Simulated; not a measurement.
# Single-point calculation, with input and output: Sn32O32F (part 1 of 2)

Sn32O32F (defect cell, 65 atoms in the cell), computed with DFT PBE, scalar-relativistic, plane waves, PAW, spin-polarised.

The structure derives from an entry of the Crystallography Open Database.

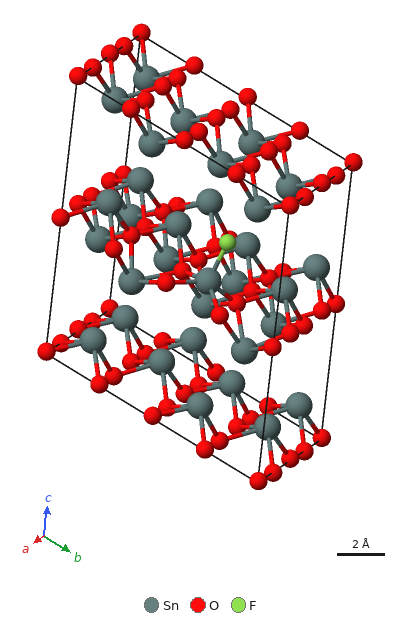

The input geometry (ball-and-stick view of the cell of the calculation, seen slightly off an axis). An atom can appear more than once, as a periodic image. Near neighbours in the periodic cell (some may lie outside the picture): Sn has 4 O at 2.19 to 2.39 Å; Sn has 1 F at 1.98 Å and 4 O at 2.02 to 2.03 Å; O has 4 Sn at 2.02 to 2.39 Å; F has 1 Sn at 1.98 Å.

Input file
```yaml
crystal:
  lattice:
    - [-7.5972, -7.5972, 0.0]
    - [7.5972, -7.5972, 0.0]
    - [0.0, 7.5972, 9.6816]
  atoms:
    - { symbol: Sn, position: [0.9434080519, 0.1890307381, 0.6270924712] }
    - { symbol: Sn, position: [0.9369832367, 0.1864634903, 0.1243191491] }
    - { symbol: Sn, position: [0.6833991465, 0.4365483229, 0.6226723305] }
    - { symbol: Sn, position: [0.9375029756, 0.6897839372, 0.1247652472] }
    - { symbol: Sn, position: [0.4474392628, 0.1877644116, 0.6283471371] }
    - { symbol: Sn, position: [0.6933896879, 0.436932638, 0.1264492074] }
    - { symbol: Sn, position: [0.8967199647, 0.6529945677, 0.5527901465], spin: 0.2 }
    - { symbol: Sn, position: [0.4348983726, 0.186815677, 0.1260275026] }
    - { symbol: Sn, position: [0.6930555838, 0.9365407033, 0.1245335812] }
    - { symbol: Sn, position: [0.1889404426, 0.4379925185, 0.627851563] }
    - { symbol: Sn, position: [0.4355253294, 0.6904169517, 0.1265408895] }
    - { symbol: Sn, position: [0.6823388961, 0.9386655109, 0.6214418473] }
    - { symbol: Sn, position: [0.1903842936, 0.4359949865, 0.1248885524] }
    - { symbol: Sn, position: [0.4380033564, 0.687772474, 0.6265028825] }
    - { symbol: Sn, position: [0.1912280552, 0.9352660179, 0.1227822417] }
    - { symbol: Sn, position: [0.187519976, 0.9411791376, 0.626151732] }
    - { symbol: Sn, position: [0.8104665714, 0.2946355912, 0.3694669576] }
    - { symbol: Sn, position: [0.5674722641, 0.0649987357, 0.3763295465] }
    - { symbol: Sn, position: [0.8196873269, 0.3164581715, 0.8806996817] }
    - { symbol: Sn, position: [0.5636413641, 0.065363369, 0.8817196764] }
    - { symbol: Sn, position: [0.8167907653, 0.8143290226, 0.8775332346] }
    - { symbol: Sn, position: [0.310739142, 0.3104295062, 0.3790405693] }
    - { symbol: Sn, position: [0.5644907163, 0.564594507, 0.8825572463] }
    - { symbol: Sn, position: [0.8091712495, 0.8259217228, 0.3672469094] }
    - { symbol: Sn, position: [0.0748858969, 0.0669437959, 0.380199264] }
    - { symbol: Sn, position: [0.3221541766, 0.3175407641, 0.8838999687] }
    - { symbol: Sn, position: [0.5389393713, 0.5584324087, 0.3651105558] }
    - { symbol: Sn, position: [0.0640223062, 0.0652962362, 0.8790952406] }
    - { symbol: Sn, position: [0.3226857308, 0.8155936454, 0.8809789101], spin: 0.2 }
    - { symbol: Sn, position: [0.0649798812, 0.5618066696, 0.8802051794] }
    - { symbol: Sn, position: [0.3102030658, 0.8160126548, 0.3777672578] }
    - { symbol: Sn, position: [0.0745679893, 0.5617708822, 0.372295147] }
    - { symbol: O, position: [0.0067851738, 0.0047950824, 0.0095771194] }
    - { symbol: O, position: [0.0012949681, -0.0022515763, 0.4914054075] }
    - { symbol: O, position: [-0.0095212779, 0.4930873852, 0.4860877114], spin: 0.2 }
    - { symbol: O, position: [0.509015537, 0.0057914293, 0.0132920461] }
    - { symbol: O, position: [0.7596528991, 0.2564110698, 0.5102779938] }
    - { symbol: O, position: [0.0079928645, 0.5059827204, 0.0124884197] }
    - { symbol: O, position: [0.4983268528, -0.0045344337, 0.4897330137] }
    - { symbol: O, position: [0.7482700768, 0.2471783264, -0.0061038849] }
    - { symbol: O, position: [0.4908390282, 0.4957332572, 0.4924620062] }
    - { symbol: O, position: [0.7485163692, 0.74669934, -0.0060305897] }
    - { symbol: O, position: [0.2637870222, 0.2581272122, 0.5175856596] }
    - { symbol: O, position: [0.5089586178, 0.5073857651, 0.0147990162] }
    - { symbol: O, position: [0.7397321252, 0.7504176606, 0.4928351971] }
    - { symbol: O, position: [0.2492792236, 0.2485313127, -0.0035377645] }
    - { symbol: O, position: [0.2503143138, 0.745276384, -0.0063941198], spin: 0.2 }
    - { symbol: O, position: [0.2504905658, 0.7544988917, 0.5090267709] }
    - { symbol: O, position: [0.7501171844, -0.0005759561, -0.0026192412] }
    - { symbol: O, position: [0.0035926947, 0.248583275, 0.4955793431] }
    - { symbol: O, position: [0.7571733675, 0.0057634758, 0.506115007] }
    - { symbol: O, position: [0.0045220859, 0.2538949099, 0.0074648182] }
    - { symbol: O, position: [0.7389436964, 0.4942220883, 0.4898203914] }
    - { symbol: O, position: [0.0047626915, 0.7520727266, 0.0051686551] }
    - { symbol: O, position: [0.2512263619, -0.0019124278, -0.0036041409], spin: 0.2 }
    - { symbol: O, position: [0.5020211262, 0.2477031011, 0.4963511182] }
    - { symbol: O, position: [0.7517126978, 0.4997349501, -0.0008344454] }
    - { symbol: O, position: [-0.00931563, 0.7460626707, 0.4866356193], spin: 0.2 }
    - { symbol: O, position: [0.2607094678, 0.0060492508, 0.5118737633] }
    - { symbol: O, position: [0.506387604, 0.2545026388, 0.0107989989] }
    - { symbol: O, position: [0.2490756044, 0.5014151243, 0.5050709269] }
    - { symbol: O, position: [0.5078791372, 0.7549436003, 0.009964564] }
    - { symbol: O, position: [0.2520638211, 0.499029912, 0.0011631236] }
    - { symbol: O, position: [0.4923027146, 0.7484832723, 0.4963685686] }
    - { symbol: F, position: [0.0145431613, 0.7503620962, 0.7562686212], spin: 0.2 }
magnetization:
  spin_polarized: true
basis:
  ecutwfc: 420
  fft_grid_basis: typed
kpoints:
  mp_grid: { grid: [1, 1, 1] }
hamiltonian:
  xc: pbe
  pseudopotentials: { kind: paw }
scf:
  occupations: { method: gaussian, width: 0.05 }
output:
  forces: true
  stress: false
  eigenvalues: true
  bader: true
  write_density: true
  volumetric_format: npy
  populations: true
```

Command:
```bash
dft run input.yaml --threads 8 --pin off --max-ram 16384MiB --backend cpu --events-out ev --progress --plain --runs-dir out
```

Log
```
Engine: dft, aarch64-unknown-linux-gnu
Pseudopotentials: kind: paw
Pseudopotential: Sn, paw, valence charge 14, recommended cutoff 420 eV (normal), Sn.paw
Pseudopotential: O, paw, valence charge 6, recommended cutoff 420 eV (normal), O.paw
Pseudopotential: F, paw, valence charge 7, recommended cutoff 420 eV (normal), F.paw
Functional definition: PBE
  parameter kappa = 0.804
  parameter beta = 0.06672455060314922
  exchange = pbe_x(kappa = kappa, mu = beta*pi^2/3)
  correlation = pbe_c(beta = beta)
Crystal: 65 atoms, lattice volume = 1117.594 Å³
Basis set: ecut = 420 eV, 21881 PW (Γ), exchange–correlation on 144×144×180 points (8 copies of the dense FFT grid, shifted against one another)
Bands: 390, of which v1, the nominal top of the filled ones, is band 324 counted from 1 (323 counted from 0)
Symmetry: 1 space group operations
Space group: P1 (ITA 1), of the structure as read, at distance tolerance 1.0e-4 Å
Magnetic group: BNS 1.1 (UNI 1), of the structure as read, at distance tolerance 1.0e-4 Å
k-points: 1
Non-local potential: Sn, projectors of the file, l = 0: 2, l = 1: 2, l = 2: 2, l = 3: 2
Non-local potential: O, projectors of the file, l = 0: 2, l = 1: 2, l = 2: 1
Non-local potential: F, projectors of the file, l = 0: 2, l = 1: 2, l = 2: 1
PAW form: soft (Blöchl's): semilocal exchange-correlation on the pseudo side does not see the compensation charge
PAW one-centre angular grid: Sn, 590 points (default); XC on 64 Gauss nodes
PAW one-centre angular grid: O, 110 points (default); XC on 64 Gauss nodes
PAW one-centre angular grid: F, 110 points (default); XC on 64 Gauss nodes
Initial density: superposition of atomic densities (chi_scale 0.1, normalization cell, long waves kept (reshape's long-wave potential 0.68 eV rms))
Starting moments: Σ|m| = 1.4 μB on 7 of 65 sites
Initial wavefunctions: pseudopotential atomic-orbital guess
Functional: x = pbe(κ = 0.804, μ = 0.2195149727645171), c = pbe(β = 0.06672455060314922)
SCF iter   1: F=—  HF=-211770.669652 eV  |F-HF|=—  |Δ(HF+E_count)|=         —  Δρ=6.37e-2 (↑6.37e-2 ↓6.01e-2)  dr2=3.21e2  dr2_m=1.78e-1  M=0.044 μB ∫|m|=0.364 μB  β_m=0.30  ethr=3.10e-3  ⟨swp⟩=5.0  Hψ=3076  notcnv=0  defer=54
preconditioner: auto → Kerker (q_TF=auto, 2.491 Å⁻¹)  [metal: Δε(μ)=0.004 eV  Ē_g=18.476 eV  σ=0.050 eV  W_gap=0.04  n_scr=290 (ndim 8)  ℏωp=28.3 eV  f_vac=0.000  D(μ)=22.81/eV (n_scr^D=128)]
spin=Collinear: Kerker preconditioning applied to the charge; magnetization (m = ρ↑ − ρ↓) channel mixes plain (no charge-response kernel on spin).
SCF iter   2: F=—  HF=-211751.236862 eV  |F-HF|=—  |Δ(HF+E_count)|=    1.94e1  Δρ=2.60e-2 (↑2.45e-2 ↓2.60e-2)  dr2=3.95e1  dr2_m=1.00e-1  M=0.069 μB ∫|m|=0.269 μB  β_m=0.30  ethr=3.10e-3  ⟨swp⟩=4.0  Hψ=2268  notcnv=0  defer=118
SCF iter   3: F=—  HF=-211747.183794 eV  |F-HF|=—  |Δ(HF+E_count)|=    4.05e0  Δρ=1.61e-2 (↑1.54e-2 ↓1.61e-2)  dr2=2.42e1  dr2_m=5.46e-2  M=0.075 μB ∫|m|=0.229 μB  β_m=0.30  ethr=3.10e-3  ⟨swp⟩=2.0  Hψ=1560  notcnv=0  defer=118
SCF iter   4: F=—  HF=-211743.450420 eV  |F-HF|=—  |Δ(HF+E_count)|=    3.73e0  Δρ=1.48e-2 (↑1.48e-2 ↓1.38e-2)  dr2=1.26e1  dr2_m=2.90e-2  M=0.116 μB ∫|m|=0.230 μB  β_m=0.30  ethr=3.10e-3  ⟨swp⟩=3.5  Hψ=2197  notcnv=0  defer=123
SCF iter   5: F=—  HF=-211741.592359 eV  |F-HF|=—  |Δ(HF+E_count)|=    1.86e0  Δρ=4.94e-3 (↑4.94e-3 ↓4.72e-3)  dr2=2.94e0  dr2_m=1.79e-2  M=0.081 μB ∫|m|=0.174 μB  β_m=0.30  ethr=1.95e-3  ⟨swp⟩=4.0  Hψ=2244  notcnv=0  defer=112
SCF iter   6: F=—  HF=-211741.420998 eV  |F-HF|=—  |Δ(HF+E_count)|=   1.71e-1  Δρ=4.36e-3 (↑4.36e-3 ↓4.09e-3)  dr2=2.07e0  dr2_m=1.02e-2  M=0.083 μB ∫|m|=0.156 μB  β_m=0.30  ethr=4.54e-4  ⟨swp⟩=2.0  Hψ=912  notcnv=0  defer=112
SCF iter   7: F=—  HF=-211741.157853 eV  |F-HF|=—  |Δ(HF+E_count)|=   2.63e-1  Δρ=2.99e-3 (↑2.99e-3 ↓2.49e-3)  dr2=6.29e-1  dr2_m=5.92e-3  M=0.085 μB ∫|m|=0.142 μB  β_m=0.30  ethr=3.20e-4  ⟨swp⟩=4.0  Hψ=1366  notcnv=0  defer=112
Mixer restart at iter 7: flushing history
spin-set hold released at iteration 7 (site moments contracting): the magnetisation degrees of freedom join the quasi-Newton model from the next iteration; the mixer history was flushed
SCF iter   8: F=—  HF=-211741.110771 eV  |F-HF|=—  |Δ(HF+E_count)|=   4.71e-2  Δρ=1.55e-3 (↑1.55e-3 ↓1.26e-3)  dr2=3.86e-1  dr2_m=3.44e-3  M=0.088 μB ∫|m|=0.135 μB  β_m=0.47  ethr=9.73e-5  ⟨swp⟩=2.5  Hψ=1321  notcnv=0  defer=112
SCF iter   9: F=—  HF=-211741.088805 eV  |F-HF|=—  |Δ(HF+E_count)|=   2.20e-2  Δρ=7.41e-4 (↑7.41e-4 ↓7.30e-4)  dr2=2.25e-1  dr2_m=6.10e-4  M=0.101 μB ∫|m|=0.128 μB  β_m=0.70  ethr=5.97e-5  ⟨swp⟩=2.0  Hψ=1082  notcnv=0  defer=114
SCF iter  10: F=—  HF=-211741.053845 eV  |F-HF|=—  |Δ(HF+E_count)|=   3.50e-2  Δρ=4.10e-4 (↑3.63e-4 ↓4.10e-4)  dr2=4.27e-2  dr2_m=2.81e-4  M=0.151 μB ∫|m|=0.176 μB  β_m=0.76  ethr=3.47e-5  ⟨swp⟩=3.5  Hψ=911  notcnv=0  defer=114
SCF iter  11: F=—  HF=-211741.046946 eV  |F-HF|=—  |Δ(HF+E_count)|=   6.90e-3  Δρ=3.38e-4 (↑3.38e-4 ↓2.57e-4)  dr2=5.31e-3  dr2_m=1.81e-4  M=0.203 μB ∫|m|=0.234 μB  β_m=0.82  ethr=6.61e-6  ⟨swp⟩=3.0  Hψ=1316  notcnv=0  defer=114
SCF iter  12: F=—  HF=-211741.046992 eV  |F-HF|=—  |Δ(HF+E_count)|=   4.60e-5  Δρ=2.15e-4 (↑1.71e-4 ↓2.15e-4)  dr2=1.75e-3  dr2_m=2.65e-5  M=0.254 μB ∫|m|=0.283 μB  β_m=0.73  ethr=8.21e-7  ⟨swp⟩=2.0  Hψ=1310  notcnv=0  defer=114
SCF iter  13: F=—  HF=-211741.046865 eV  |F-HF|=—  |Δ(HF+E_count)|=   1.26e-4  Δρ=5.61e-5 (↑5.29e-5 ↓5.61e-5)  dr2=1.31e-4  dr2_m=1.68e-5  M=0.297 μB ∫|m|=0.330 μB  β_m=0.87  ethr=2.71e-7  ⟨swp⟩=2.0  Hψ=1310  notcnv=0  defer=114
SCF iter  14: F=—  HF=-211741.047127 eV  |F-HF|=—  |Δ(HF+E_count)|=   2.62e-4  Δρ=5.89e-5 (↑5.63e-5 ↓5.89e-5)  dr2=5.08e-5  dr2_m=2.23e-5  M=0.369 μB ∫|m|=0.411 μB  β_m=0.90  ethr=2.02e-8  ⟨swp⟩=3.0  Hψ=987  notcnv=0  defer=114
SCF iter  15: F=—  HF=-211741.048389 eV  |F-HF|=—  |Δ(HF+E_count)|=   1.26e-3  Δρ=5.68e-5 (↑5.68e-5 ↓5.60e-5)  dr2=2.66e-5  dr2_m=2.75e-5  M=0.446 μB ∫|m|=0.498 μB  β_m=0.95  ethr=7.86e-9  ⟨swp⟩=3.0  Hψ=1424  notcnv=0  defer=118
SCF iter  16: F=—  HF=-211741.048806 eV  |F-HF|=—  |Δ(HF+E_count)|=   4.18e-4  Δρ=5.66e-5 (↑5.66e-5 ↓5.22e-5)  dr2=6.84e-6  dr2_m=2.85e-5  M=0.543 μB ∫|m|=0.610 μB  β_m=0.98  ethr=4.12e-9  ⟨swp⟩=3.0  Hψ=1570  notcnv=0  defer=118
SCF iter  17: F=—  HF=-211741.049243 eV  |F-HF|=—  |Δ(HF+E_count)|=   4.37e-4  Δρ=4.75e-5 (↑4.69e-5 ↓4.75e-5)  dr2=4.82e-6  dr2_m=2.15e-5  M=0.637 μB ∫|m|=0.721 μB  β_m=0.99  ethr=1.06e-9  ⟨swp⟩=4.0  Hψ=1572  notcnv=0  defer=118
SCF iter  18: F=—  HF=-211741.049575 eV  |F-HF|=—  |Δ(HF+E_count)|=   3.32e-4  Δρ=3.22e-5 (↑3.22e-5 ↓3.13e-5)  dr2=3.96e-6  dr2_m=9.41e-6  M=0.716 μB ∫|m|=0.818 μB  β_m=0.43  ethr=7.45e-10  ⟨swp⟩=4.0  Hψ=1591  notcnv=0  defer=118
SCF iter  19: F=—  HF=-211741.049711 eV  |F-HF|=—  |Δ(HF+E_count)|=   1.36e-4  Δρ=1.56e-5 (↑1.56e-5 ↓1.52e-5)  dr2=1.18e-6  dr2_m=2.27e-6  M=0.765 μB ∫|m|=0.879 μB  β_m=0.87  ethr=6.11e-10  ⟨swp⟩=4.0  Hψ=1690  notcnv=0  defer=118
SCF iter  20: F=—  HF=-211741.049741 eV  |F-HF|=—  |Δ(HF+E_count)|=   2.98e-5  Δρ=7.03e-6 (↑7.03e-6 ↓6.82e-6)  dr2=7.61e-7  dr2_m=3.91e-7  M=0.803 μB ∫|m|=0.930 μB  β_m=0.94  ethr=1.82e-10  ⟨swp⟩=4.0  Hψ=1675  notcnv=0  defer=118
SCF iter  21: F=—  HF=-211741.049737 eV  |F-HF|=—  |Δ(HF+E_count)|=   3.97e-6  Δρ=7.20e-6 (↑7.16e-6 ↓7.20e-6)  dr2=2.68e-7  dr2_m=5.00e-7  M=0.782 μB ∫|m|=0.902 μB  β_m=0.80  ethr=1.18e-10  ⟨swp⟩=4.0  Hψ=1591  notcnv=0  defer=118
SCF iter  22: F=—  HF=-211741.049742 eV  |F-HF|=—  |Δ(HF+E_count)|=   4.92e-6  Δρ=3.50e-6 (↑3.50e-6 ↓3.46e-6)  dr2=1.35e-7  dr2_m=1.17e-7  M=0.789 μB ∫|m|=0.911 μB  β_m=0.90  ethr=1.55e-11  ⟨swp⟩=15.5  Hψ=5015  notcnv=0
SCF iter  23: F=—  HF=-211741.049744 eV  |F-HF|=—  |Δ(HF+E_count)|=   1.49e-6  Δρ=1.38e-6 (↑1.38e-6 ↓1.27e-6)  dr2=1.01e-7  dr2_m=4.82e-9  M=0.796 μB ∫|m|=0.921 μB  β_m=0.74  ethr=1.55e-11  ⟨swp⟩=6.5  Hψ=3043  notcnv=0
SCF iter  24: F=—  HF=-211741.049744 eV  |F-HF|=—  |Δ(HF+E_count)|=   6.61e-9  Δρ=6.61e-7 (↑6.61e-7 ↓6.44e-7)  dr2=2.13e-8  dr2_m=2.91e-9  M=0.796 μB ∫|m|=0.921 μB  β_m=0.75  ethr=1.55e-11  ⟨swp⟩=3.0  Hψ=1703  notcnv=0
SCF iter  25: F=—  HF=-211741.049744 eV  |F-HF|=—  |Δ(HF+E_count)|=   1.97e-8  Δρ=4.08e-7 (↑4.07e-7 ↓4.08e-7)  dr2=5.42e-9  dr2_m=9.63e-10  M=0.795 μB ∫|m|=0.919 μB  β_m=0.71  ethr=3.29e-12  ⟨swp⟩=4.0  Hψ=1957  notcnv=0
SCF iter  26: F=-211741.049744 eV  HF=-211741.049744 eV  |F-HF|=6.69e-10  |Δ(HF+E_count)|=   1.04e-8  Δρ=1.45e-7 (↑1.45e-7 ↓1.28e-7)  dr2=1.49e-9  dr2_m=2.92e-11  M=0.795 μB ∫|m|=0.920 μB  ethr=1.00e-12  ⟨swp⟩=3.5  Hψ=1696  notcnv=0
SCF 1 converged in 26 iterations: F = -211741.049744 eV  dr2 = 1.49e-9
  greatest PAW one-centre occupation: 0.996 electrons in one spin orbital (limit 2), on the Sn atom at site 6 (counted from 0), in its partial waves of l = 2
```

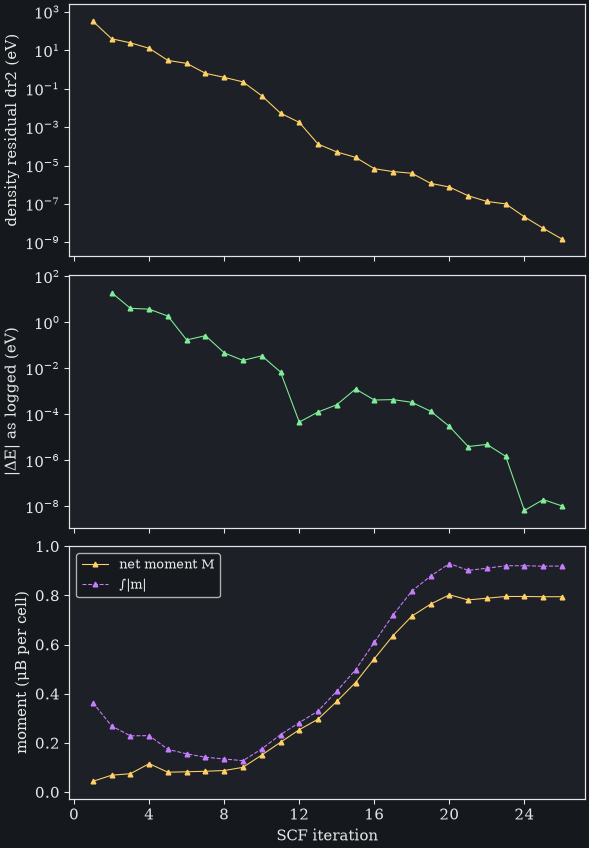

Convergence of the self-consistent field: density residual dr2, size of the energy change and magnetic moment against the SCF iteration. The residual falls at every step. The net moment goes from 0.0 to 0.8 μB per cell.

```
SCF converged after 26 iterations
Magnetization: 0.7953 μB (323.8977 up, 323.1023 down)
Absolute magnetization: 0.9274 μB (∫|ρ↑−ρ↓|, with the PAW one-centre terms)
Spin contamination: 0.0019 ħ² per cell (⟨S²⟩ above its minimum at these occupations)
Per-site moments (μB) at R_I (Å): [(0.0015032219562509557, 0.9148990520913614), (0.001845643388600142, 0.9116570547727098), (0.0026453338033580504, 0.9161246522864707), (0.002046252270232875, 0.9144029873733904), (0.002300637769002964, 0.910722995089), (0.002750385722447011, 0.9148242021993976), (9.974846572022403e-5, 0.8159743639054083), (0.0021794292965842776, 0.9177995686403256), (0.0017883110900263448, 0.9097079378618943), (0.0022471980627910364, 0.9117886656242463), (0.0018216532339381552, 0.9193247417994549), (0.0022684278416571792, 0.919999123747907), (0.002000470579551778, 0.9094230819545848), (0.002709699608271639, 0.9246745445688981), (0.001893689557611231, 0.9153667386953703), (0.002396712314838587, 0.9117679775765144), (0.0024898685572425235, 0.9054285764582792), (0.0022555708979539943, 0.9106004844630587), (0.002311649625637438, 0.9151447751881914), (0.0022203732310368896, 0.9141780171734301), (0.0017564304608023405, 0.9173833678546833), (0.0024058900212025496, 0.9105099904625246), (0.0022366540280646195, 0.9138978835215271), (0.002596047768907365, 0.9025620481096046), (0.0021665120831325406, 0.9115946716769132), (0.0022882775764035963, 0.9154615808718183), (0.002362009498505423, 0.9043069887861309), (0.002026649149793365, 0.9160188176974129), (0.0018155291156095356, 0.917903812739178), (0.0023411881959083023, 0.9196574257568187), (0.0025621362730468456, 0.9146028023705643), (0.0021803561389852036, 0.9090197368836755), (-0.001081818279810946, 0.9116570547727098), (-0.0013181556561384046, 0.9025620481096046), (0.00031094152188801774, 0.8383973112991804), (-0.0008786267977922283, 0.9097079378618943), (-0.001292609486786045, 0.9146828802187126), (-0.00019373047500924743, 0.9094230819545848), (-0.0014028299296951145, 0.9106004844630587), (-0.0016214797210620177, 0.9141780171734301), (-0.0011519730120502021, 0.9043069887861309), (-0.0010466814270021511, 0.9138978835215271), (-0.001444042966428813, 0.910722995089), (-0.0016305784601232584, 0.9148242021993976), (-0.00034352692237031113, 0.8324634028416685), (-0.0004299485198124656, 0.9154615808718183), (-0.0011595617068553927, 0.917903812739178), (-0.0013477260213011011, 0.9105988260299264), (5.506215330490902e-5, 0.9161460673887055), (5.578993667780205e-5, 0.9054285764582792), (0.00015401936414915636, 0.9146802594759827), (0.0006020107815191965, 0.9146105570042109), (0.0019204614565342779, 0.8335249108755837), (0.0005282639817972188, 0.915419040537047), (0.0005678494540443707, 0.9197979701157977), (0.00019761107225918205, 0.9135729925473117), (-0.00021824648272912714, 0.9172085230095112), (0.002800014993805291, 0.8362834651552314), (-1.2493954961884808e-5, 0.9134073451453055), (-0.00035645111969000306, 0.9198096812256648), (0.0001286919893963504, 0.9090197368836755), (8.965181422358083e-6, 0.9133247788879156), (0.0006404549340867628, 0.9171932195377047), (0.00016844758151068982, 0.9090753455354219), (0.0072027222540768055, 0.8159743639054083)]
Free energy (F): -211741.049744 eV
Harris-Foulkes:  -211741.049744 eV  (|F-HF|=6.69e-10)
Internal energy: -211741.037123 eV  (E = F + TS)
E sigma→0 (E₀):  -211741.043433 eV
Entropy (-TS):   -0.012621 eV (-0.194 meV/atom)
Fermi energy:    10.044246 eV
```

Run time: the run behind this (65 atoms in its input) needed 1.9 min on 8 threads of Arm Neoverse V1, with a peak memory of 2.6 GiB. The host was shared, so the time is rough. The program was a development build.
